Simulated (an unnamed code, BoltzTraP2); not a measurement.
# Band extrema and thermoelectric coefficients of VCl2O

How do electrons and holes move in VCl2O? Find the band edges, their curvature and the transport coefficients against doping.

Method: DFT PBEsol+U, scalar-relativistic, plane waves, PAW, in the unnamed code.

## (1) Set-up

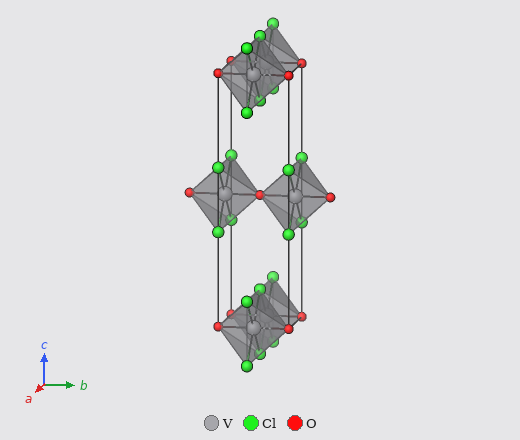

The starting structure, seen slightly off an axis (vanadium grey, chlorine green, oxygen red). This picture shows the conventional cell, with its axes. Some periodic images of atoms are drawn too.

Structure file:

```cif
data_structure
_symmetry_space_group_name_H-M 'Immm'
_symmetry_Int_Tables_number 71
_cell_length_a 3.5179
_cell_length_b 3.6422
_cell_length_c 13.0891
_cell_angle_alpha 90.000
_cell_angle_beta 90.000
_cell_angle_gamma 90.000
_cell_volume 167.71
loop_
_atom_site_label
_atom_site_type_symbol
_atom_site_symmetry_multiplicity
_atom_site_Wyckoff_symbol
_atom_site_fract_x
_atom_site_fract_y
_atom_site_fract_z
_atom_site_occupancy
V1 V 2 d 0.00000 0.50000 0.00000 1
Cl1 Cl 4 i 0.00000 0.00000 0.62718 1
O1 O 2 a 0.00000 0.00000 0.00000 1
```

## (2) A first look on a coarse mesh

A cheap first run: it tells metal from semiconductor and sets the mesh and the occupations of what follows.

input.yaml

```yaml
crystal:
  lattice:
    - [-1.758944, 1.82108, 6.544549]
    - [1.758944, -1.82108, 6.544549]
    - [1.758944, 1.82108, -6.544549]
  atoms:
    - { symbol: V, position: [0.5, 0.0, 0.5], spin: 2.0 }
    - { symbol: Cl, position: [0.627182, 0.627182, 0.0] }
    - { symbol: Cl, position: [0.372818, 0.372818, 0.0] }
    - { symbol: O, position: [0.0, 0.0, 0.0] }
kpoints:
  mp_grid: { grid: [8, 8, 8] }
hamiltonian:
  xc: pbesol
  hubbard: { sites: [{ species: V, l: d, u_eff: 3.25 }] }
scf:
  occupations: { method: gaussian, width: 0.1 }
  lower_state_search: "off"
output:
  forces: true
  stress: true
  eigenvalues: true
  populations: true
magnetization:
  spin_polarized: true
```

On the command line:

```bash
$ dft run input.yaml --threads 2 --pin off --max-ram 5120MiB --backend cpu --events-out ev --progress --plain --runs-dir out
```

Numbers of over 12 decimals in the logs are rounded to 6 here.

The program printed:

```text
basis.fft_grid_basis auto: the FFT boxes are laid along the combinations [[1, 0, 1], [0, 1, 1], [0, 0, 1]] of the cell's own vectors, 3.642, 3.518 and 7.017 Å long. The dense box has 25×24×48 points. Along the cell's own vectors, as sized, it would have 48×48×48, 3.84 times as many. Of the 8 symmetry operations that the crystal satisfies within crystal.symmetry.tolerance (time reversal apart; of a slab, those that ke [...]
V: projections on atomic orbitals take those of the free atom [Ne] 3s2 3p6 3d3 4s2, of charge +0.00 (hamiltonian.pseudopotentials.projection_atoms); the dataset's partial waves leave at most 5.8e-7 of an orbital's norm unspanned inside its sphere
Cl: projections on atomic orbitals take those of the free atom [Ne] 3s2 3p5, of charge +0.00 (hamiltonian.pseudopotentials.projection_atoms); the dataset's partial waves leave at most 2.1e-7 of an orbital's norm unspanned inside its sphere
O: projections on atomic orbitals take those of the free atom [He] 2s2 2p4, of charge +0.00 (hamiltonian.pseudopotentials.projection_atoms); the dataset's partial waves leave at most 1.9e-8 of an orbital's norm unspanned inside its sphere
Engine: dft, x86_64-unknown-linux-gnu
Pseudopotentials: kind: paw
Pseudopotential: V, paw, valence charge 13, recommended cutoff 420 eV (normal), V.paw
Pseudopotential: Cl, paw, valence charge 7, recommended cutoff 420 eV (normal), Cl.paw
Pseudopotential: O, paw, valence charge 6, recommended cutoff 420 eV (normal), O.paw
Functional definition: PBEsol
  exchange = pbesol_x
  correlation = pbesol_c
Crystal: 4 atoms, lattice volume = 83.853 Å³
Basis set: ecut = 420 eV, 1639 PW (Γ), FFT grids on a1+a3, a2+a3, a3, exchange–correlation on 50×48×96 points (8 copies of the dense FFT grid, shifted against one another)
Bands: 22, of which v1, the nominal top of the filled ones, is band 17 counted from 1 (16 counted from 0)
Symmetry: 8 space group operations
Space group: Immm (ITA 71), of the structure as read, at distance tolerance 4.4e-5 Å
Magnetic group: BNS 71.533 (UNI 631), of the structure as read, at distance tolerance 4.4e-5 Å
k-points: 95 of 512
Non-local potential: V, projectors of the file, l = 0: 3, l = 1: 2, l = 2: 3, l = 3: 1
Non-local potential: Cl, projectors of the file, l = 0: 2, l = 1: 2, l = 2: 2
Non-local potential: O, projectors of the file, l = 0: 2, l = 1: 2, l = 2: 1
PAW form: soft (Blöchl's): semilocal exchange-correlation on the pseudo side does not see the compensation charge
PAW frozen core: V, regenerated for the run's functional, and the local potential with it (the file was generated under x = pbe(κ = 0.804, μ = 0.219515), c = pbe(β = 0.066725))
PAW frozen core: Cl, regenerated for the run's functional, and the local potential with it (the file was generated under x = pbe(κ = 0.804, μ = 0.219515), c = pbe(β = 0.066725))
PAW frozen core: O, regenerated for the run's functional, and the local potential with it (the file was generated under x = pbe(κ = 0.804, μ = 0.219515), c = pbe(β = 0.066725))
PAW one-centre angular grid: V, 590 points (default); XC on 64 Gauss nodes
PAW one-centre angular grid: Cl, 110 points (default); XC on 64 Gauss nodes
PAW one-centre angular grid: O, 110 points (default); XC on 64 Gauss nodes
Initial density: superposition of atomic densities (chi_scale 0.1, normalization cell, long waves kept (reshape's long-wave potential 0.11 eV rms))
Starting moments: Σ|m| = 2 μB on 1 of 4 sites
Initial wavefunctions: pseudopotential atomic-orbital guess
Functional: x = pbesol(κ = 0.804, μ = 0.123457), c = pbesol(β = 0.046)
SCF iter   1: F=—  HF=-5568.815084 eV  |F-HF|=—  |Δ(HF+E_count)|=         —  Δρ=4.47e-2 (↑4.47e-2 ↓3.79e-2)  dr2=9.01e0  dr2_m=3.45e-1  M=1.074 μB ∫|m|=2.819 μB  β_m=0.30  ethr=3.10e-3  ⟨swp⟩=5.9  Hψ=19103  notcnv=0
preconditioner: auto → Kerker (q_TF=auto, 2.336 Å⁻¹)  [metal: Δε(μ)=0.031 eV  Ē_g=9.009 eV  σ=0.100 eV  W_gap=0.17  n_scr=20 (ndim 8)  ℏωp=20.3 eV  f_vac=0.137  D(μ)=2.23/eV (n_scr^D=12)]
spin=Collinear: Kerker preconditioning applied to the charge; magnetization (m = ρ↑ − ρ↓) channel mixes plain (no charge-response kernel on spin).
SCF iter   2: F=—  HF=-5568.472101 eV  |F-HF|=—  |Δ(HF+E_count)|=   3.43e-1  Δρ=3.38e-2 (↑3.38e-2 ↓2.18e-2)  dr2=1.29e0  dr2_m=3.85e-1  M=1.000 μB ∫|m|=2.148 μB  β_m=0.30  ethr=3.10e-3  ⟨swp⟩=3.8  Hψ=9794  notcnv=0  defer=149
SCF iter   3: F=—  HF=-5568.570538 eV  |F-HF|=—  |Δ(HF+E_count)|=   9.84e-2  Δρ=2.24e-2 (↑2.24e-2 ↓1.61e-2)  dr2=7.24e-1  dr2_m=1.96e-1  M=1.000 μB ∫|m|=2.193 μB  β_m=0.30  ethr=3.10e-3  ⟨swp⟩=2.0  Hψ=5033  notcnv=0  defer=149
SCF iter   4: F=—  HF=-5568.582706 eV  |F-HF|=—  |Δ(HF+E_count)|=   1.22e-2  Δρ=1.42e-2 (↑1.42e-2 ↓1.22e-2)  dr2=1.72e-1  dr2_m=1.18e-1  M=1.000 μB ∫|m|=2.108 μB  β_m=0.30  ethr=2.19e-3  ⟨swp⟩=2.1  Hψ=6671  notcnv=0  defer=170
SCF iter   5: F=—  HF=-5568.642760 eV  |F-HF|=—  |Δ(HF+E_count)|=   6.01e-2  Δρ=1.17e-2 (↑1.17e-2 ↓1.02e-2)  dr2=6.10e-2  dr2_m=8.28e-2  M=1.000 μB ∫|m|=1.986 μB  β_m=0.30  ethr=5.22e-4  ⟨swp⟩=2.1  Hψ=6312  notcnv=0  defer=174
SCF iter   6: F=—  HF=-5568.695246 eV  |F-HF|=—  |Δ(HF+E_count)|=   5.25e-2  Δρ=9.43e-3 (↑5.77e-3 ↓9.43e-3)  dr2=4.21e-2  dr2_m=3.96e-2  M=1.000 μB ∫|m|=1.983 μB  β_m=1.00  ethr=1.85e-4  ⟨swp⟩=2.0  Hψ=6686  notcnv=0  defer=174
SCF iter   7: F=—  HF=-5568.731985 eV  |F-HF|=—  |Δ(HF+E_count)|=   3.67e-2  Δρ=2.64e-3 (↑1.48e-3 ↓2.64e-3)  dr2=9.83e-3  dr2_m=2.09e-3  M=1.000 μB ∫|m|=1.905 μB  β_m=0.30  ethr=1.28e-4  ⟨swp⟩=3.0  Hψ=8608  notcnv=0  defer=174
SCF iter   8: F=—  HF=-5568.752418 eV  |F-HF|=—  |Δ(HF+E_count)|=   2.04e-2  Δρ=2.70e-3 (↑2.70e-3 ↓2.01e-3)  dr2=2.55e-3  dr2_m=3.90e-3  M=1.000 μB ∫|m|=1.848 μB  β_m=0.30  ethr=2.98e-5  ⟨swp⟩=2.0  Hψ=5784  notcnv=0  defer=176
Mixer restart at iter 8: flushing history
spin-set hold released at iteration 8 (site moments contracting): the magnetisation degrees of freedom join the quasi-Newton model from the next iteration; the mixer history was flushed
SCF iter   9: F=—  HF=-5568.763272 eV  |F-HF|=—  |Δ(HF+E_count)|=   1.09e-2  Δρ=2.95e-3 (↑2.95e-3 ↓1.90e-3)  dr2=2.52e-3  dr2_m=4.38e-3  M=1.000 μB ∫|m|=1.807 μB  β_m=0.51  ethr=7.71e-6  ⟨swp⟩=1.0  Hψ=4450  notcnv=0  defer=176
SCF iter  10: F=—  HF=-5568.783101 eV  |F-HF|=—  |Δ(HF+E_count)|=   1.98e-2  Δρ=2.98e-3 (↑5.70e-4 ↓2.98e-3)  dr2=7.90e-3  dr2_m=1.55e-3  M=1.000 μB ∫|m|=1.681 μB  β_m=0.57  ethr=7.62e-6  ⟨swp⟩=2.1  Hψ=8013  notcnv=0  defer=176
SCF iter  11: F=—  HF=-5568.784557 eV  |F-HF|=—  |Δ(HF+E_count)|=   1.46e-3  Δρ=2.12e-3 (↑2.12e-3 ↓1.02e-3)  dr2=1.43e-3  dr2_m=1.86e-3  M=1.000 μB ∫|m|=1.610 μB  β_m=0.79  ethr=7.62e-6  ⟨swp⟩=2.2  Hψ=7696  notcnv=0  defer=176
SCF iter  12: F=—  HF=-5568.785896 eV  |F-HF|=—  |Δ(HF+E_count)|=   1.34e-3  Δρ=5.80e-4 (↑5.80e-4 ↓4.31e-4)  dr2=1.80e-4  dr2_m=1.60e-4  M=1.000 μB ∫|m|=1.558 μB  β_m=0.78  ethr=4.34e-6  ⟨swp⟩=2.1  Hψ=6561  notcnv=0  defer=176
SCF iter  13: F=—  HF=-5568.786029 eV  |F-HF|=—  |Δ(HF+E_count)|=   1.33e-4  Δρ=1.93e-4 (↑1.65e-4 ↓1.93e-4)  dr2=2.59e-5  dr2_m=1.83e-5  M=1.000 μB ∫|m|=1.537 μB  β_m=0.78  ethr=5.44e-7  ⟨swp⟩=2.0  Hψ=6855  notcnv=0  defer=176
SCF iter  14: F=—  HF=-5568.786051 eV  |F-HF|=—  |Δ(HF+E_count)|=   2.25e-5  Δρ=7.41e-5 (↑7.41e-5 ↓3.91e-5)  dr2=7.01e-6  dr2_m=1.75e-6  M=1.000 μB ∫|m|=1.530 μB  β_m=0.89  ethr=7.85e-8  ⟨swp⟩=2.1  Hψ=6476  notcnv=0  defer=176
SCF iter  15: F=—  HF=-5568.786053 eV  |F-HF|=—  |Δ(HF+E_count)|=   1.84e-6  Δρ=1.40e-5 (↑1.40e-5 ↓9.27e-6)  dr2=1.33e-6  dr2_m=2.84e-8  M=1.000 μB ∫|m|=1.528 μB  β_m=0.95  ethr=2.12e-8  ⟨swp⟩=2.3  Hψ=6558  notcnv=0  defer=176
SCF iter  16: F=—  HF=-5568.786053 eV  |F-HF|=—  |Δ(HF+E_count)|=   1.72e-9  Δρ=8.99e-6 (↑8.99e-6 ↓4.28e-6)  dr2=3.62e-7  dr2_m=1.36e-8  M=1.000 μB ∫|m|=1.528 μB  β_m=0.97  ethr=4.02e-9  ⟨swp⟩=1.6  Hψ=4765  notcnv=0  defer=176
SCF iter  17: F=-5568.786053 eV  HF=-5568.786053 eV  |F-HF|=3.10e-9  |Δ(HF+E_count)|=   5.48e-8  Δρ=2.93e-6 (↑2.93e-6 ↓1.78e-6)  dr2=2.48e-8  dr2_m=1.51e-9  M=1.000 μB ∫|m|=1.528 μB  ethr=3.03e-10  ⟨swp⟩=8.6  Hψ=17117  notcnv=0
the search or the solves at the SCF's close seem to have found levels that the self-consistency loop had missed (the run counts 1). By its estimate they hold under 1e-12 electrons; where the run keeps them, the occupations were computed again with them
SCF 1 converged in 17 iterations: F = -5568.786053 eV  dr2 = 2.48e-8
  greatest PAW one-centre occupation: 1.000 electrons in one spin orbital (limit 2), on the V atom at site 0 (counted from 0), in its partial waves of l = 0
SCF converged after 17 iterations
Magnetization: 1.0000 μB (17.0000 up, 16.0000 down)
Absolute magnetization: 1.5280 μB (∫|ρ↑−ρ↓|, with the PAW one-centre terms)
Spin contamination: 0.0421 ħ² per cell (⟨S²⟩ above its minimum at these occupations)
Per-site moments (μB) at R_I (Å): [(0.876247, 0.7511955), (-0.037284, 0.998991), (-0.037284, 0.998991), (-0.145912, 0.7511955)]
Free energy (F): -5568.786053 eV
Harris-Foulkes:  -5568.786053 eV  (|F-HF|=3.10e-9)
Internal energy: -5568.786053 eV  (E = F + TS)
E sigma→0 (E₀):  -5568.786053 eV
Fermi energy:    2.989382 eV
--- Per-component energies (eV) ---
  E_band       = -400.156220
  E_kinetic    = 825.071392
  E_local      = -3425.039441  (includes V_loc(G=0)·N_el)
  E_nonlocal   = 58.068361
  E_hartree    = 1430.188187
  E_xc         = -411.277805
  E_vxc        = -497.017048  (∫ρ·V_xc dr)
  E_hubbard    = 2.666491  (on-site DFT+U / exact-exchange correction)
  E_vhub       = 0.002211  (the Hubbard potential's part of the band-sum identity)
  E_paw        = -2518.744776  (= ΣΔE_a)
  E_vpaw       = -221.620156  (= ΣTr[D̂ρ^β])
  E_aug_tail   = 0.002840  (compensation charges beyond the density's cutoff)
  E_ewald      = -1530.063133
  E_core_change = 0.341831  (= ΣΔE_core)
  E_smearing   = -0.000000  (= −TS)
  E_closure    = 0.000000  (closes the sum)
  Σ components = -5568.786053   (vs F -5568.786053, Δ=0.00e0)
--- Forces (eV/Å), atoms counted from 1 ---
  atom   1  V     -0.00000000     0.00000000     0.00000000
  atom   2  Cl    -0.00000000     0.00000000    -0.36519769
  atom   3  Cl     0.00000000     0.00000000     0.36519769
  atom   4  O     -0.00000000     0.00000000    -0.00000000
  max |Σ_I F_I| component: 5.56e-29 eV/Å
--- Stress (GPa, compression-positive) ---
       -2.838628       0.000000       0.000000
        0.000000      -6.412441      -0.000000
        0.000000      -0.000000      -2.429423
  P = ⅓ Tr σ = -3.8935 GPa (-38.935 kbar)
--- Band table (eV; the first three rows and the last of 190) ---
  k-point 0 ↑: bands = [... 13 lower, 1.5543, 2.1410, 2.3925, 2.4818, 3.5573, 4.2013, 5.3756, 5.6917, ... 1 higher]
  k-point 1 ↑: bands = [... 13 lower, 1.5954, 1.8263, 2.3851, 2.3997, 4.0889, 4.3033, 5.5888, 6.0093, ... 1 higher]
  k-point 2 ↑: bands = [... 13 lower, 1.3410, 1.7360, 2.1783, 2.3409, 4.8556, 4.9196, 5.5844, 7.0273, ... 1 higher]
  k-point 94 ↓: bands = [... 13 lower, 1.8105, 2.1649, 2.3031, 4.7509, 5.2068, 5.4966, 6.3724, 6.6565, ... 1 higher]
Occupation matrices written to <dir>
--- Löwdin populations: 4 sites ---
  site symbol       q [e]    m [muB]
     0      V     11.7295     1.2713
     1     Cl      7.2755    -0.0486
     2     Cl      7.2755    -0.0486
     3      O      6.5866    -0.1871
  spilling = 0.004023 (of n_electrons = 33.000000)
```

Wall time 5.5 s (2 threads of AMD EPYC 9R45, shared host); peak memory 0.72 GiB.

Numbers from this step:

| Quantity | Value |
| --- | --- |
| free energy | -5568.7861 eV |
| magnetization | 1.000 μB |
| absolute magnetization | 1.528 μB |
| site moments | 0.8762, -0.03728, -0.03728, -0.1459 μB |
| pressure | -3.893 GPa |
| energy per atom | -1392.1965 eV |
| volume per atom | 20.96 Å³ |
| gap by spin | 0.8895, 2.193 eV |
| VBM k | 0.375, -0.375, -0.375 |
| CBM k | 0, -0.5, 0 |
| gap on the ground-state mesh | 0.8895 eV |
| direct gap on the ground-state mesh | 1.067 eV |

Site moment by atom:

```csv
atom,site moment (μB)
V1,0.876
Cl2,-0.037
Cl3,-0.037
O4,-0.146
```

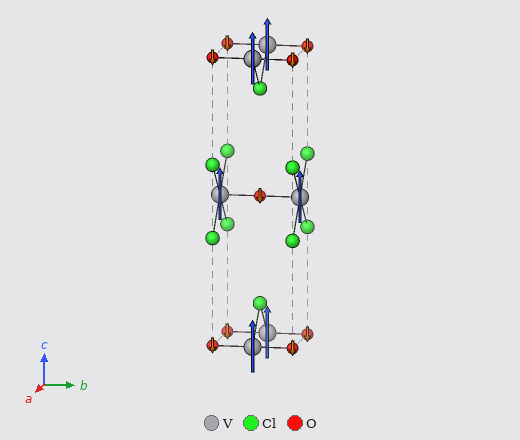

Site moment as arrows, the longest 0.876 μB. Up and down stand for the sign. Arrows give size and sign along the axis of quantisation, drawn up and down the page. Each arrow also spans its atom, so small moments look longer than they are. The two directions have two colours. Some periodic images of atoms are drawn too.

Force by atom:

```csv
atom,x (eV/Å),y (eV/Å),z (eV/Å),size
V1,0.000,0.000,0.000,0.000
Cl2,0.000,0.000,-0.365,0.365
Cl3,0.000,0.000,0.365,0.365
O4,0.000,0.000,0.000,0.000
```

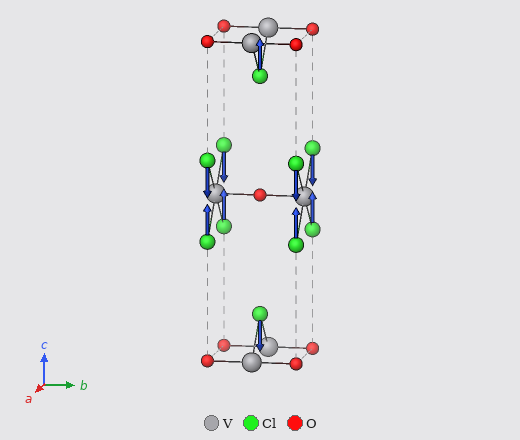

Force as arrows, the longest 0.365 eV/Å. Some periodic images of atoms are drawn too.

The cell starts stretched (-3.9 GPa), and the mesh shows a gap of 0.89 eV.

[end of part 1 of 5]

[Launcher and loader lines and one remark on files are left out of these logs.]

[Logs are printed without paths, hosts, clocks, repeated set-up lines and the standing remarks that a program may print on its own settings, such as how far it seeks lower states.]

[Hosts, paths, dates, database ids (printed as entryN), source tags and the programs' standing remarks are cut or masked in the printed files.]
